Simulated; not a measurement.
**Single-point calculation of CH$_{7}$SSi (charge +1)**

- system: CH$_{7}$SSi, charge +1
- method: RKS r2SCAN-D4/def2-TZVPP

The geometry comes from this level: PBE0-D4/def2-TZVP.

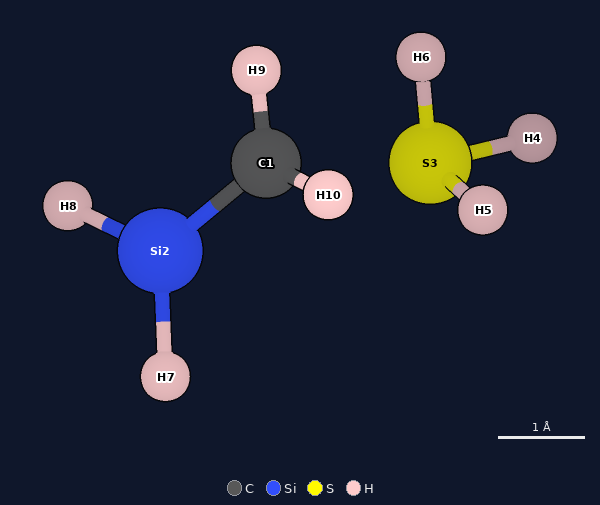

**Figure 1.** The structure as given in the input (ball-and-stick view, seen at a tilt; atoms are numbered from 1 in the order of the input). Bond lengths as drawn: C–H 1.09 Å, C–Si 1.71 Å, H–S 1.35 to 1.38 Å and H–Si 1.47 Å.

Results in brief

```json
{"quantity": "outcome", "value": "converged"}
{"quantity": "total energy", "value": "−19853.0826 eV"}
{"quantity": "mean-field energy", "value": "−19853.0420 eV"}
{"quantity": "dispersion energy", "value": "−0.0406 eV"}
{"quantity": "SCF solution under orbital rotations", "value": "stable"}
{"quantity": "hardware", "value": "2 threads of Arm Neoverse N1, 23 GiB of memory available, shared host"}
{"quantity": "wall time", "value": "8.5 s (CPU time 15 s)"}
{"quantity": "peak memory", "value": "0.25 GiB"}
```

The input
```yaml
crystal:
  periodic: [false, false, false]
  atoms:
    - {symbol: C, position_ang: [0.761833, -0.098726, 0.754411]}
    - {symbol: Si, position_ang: [0.553703, -1.769708, 0.431672]}
    - {symbol: S, position_ang: [-1.262126, 1.092095, -0.945432]}
    - {symbol: H, position_ang: [-1.953168, 2.111957, -1.556676]}
    - {symbol: H, position_ang: [-0.065141, 1.533656, -1.378151]}
    - {symbol: H, position_ang: [-1.204578, 1.724445, 0.242820]}
    - {symbol: H, position_ang: [1.238729, -2.426522, -0.697348]}
    - {symbol: H, position_ang: [-0.442792, -2.576458, 1.160071]}
    - {symbol: H, position_ang: [0.341196, 0.345506, 1.652620]}
    - {symbol: H, position_ang: [1.573114, 0.462060, 0.298406]}
basis:
  gaussian: {orbitals: def2-TZVPP}
total_charge: 1
hamiltonian: {xc: r2scan, dispersion: d4}
```

Command:
```bash
dft run in.yaml --threads 2 --pin off --events-out ev --progress --plain --max-ram 4352MiB
```

Log
```
Functional definition: r2SCAN
  name "r2SCAN"
  cite "Furness, Kaplan, Ning, Perdew & Sun, J. Phys. Chem. Lett. 11, 8208 (2020) doi:10.1021/acs.jpclett.0c02405"
  cite "Furness, Kaplan, Ning, Perdew & Sun, J. Phys. Chem. Lett. 11, 9248 (2020) doi:10.1021/acs.jpclett.0c03077"
  parent r2scan
  parameter k0 = 0.174
  parameter k1 = 0.065
  parameter a1 = 4.9479
  exchange = r2scan_x(k0 = k0, k1 = k1, a1 = a1)
  correlation = r2scan_c
1165 factors; their error is unknown
mean field evaluation 1: about -19836.2446 eV, gradient 8.2e1 eV
mean field evaluation 2: about -19783.8934 eV, gradient 1.3e2 eV
mean field evaluation 4: about -19852.6985 eV, gradient 1.2e1 eV
mean field evaluation 8: about -19853.0693 eV, gradient 2.6e-1 eV
mean field evaluation 16: about -19853.0420 eV, gradient 1.7e-4 eV
mean field -19853.04196503 eV, -729.5858353399 hartree, gradient 1.2e-5 eV, S^2 0.000000; 0 other end points of the search recorded, 0 dependent functions left out
reference -19853.04197831 eV, -729.5858358277 hartree; 21, 21 occupied and 192, 192 virtual orbitals, 1165 factors
Total energy: -19853.08257679 eV, -729.5873277942 hartree
```
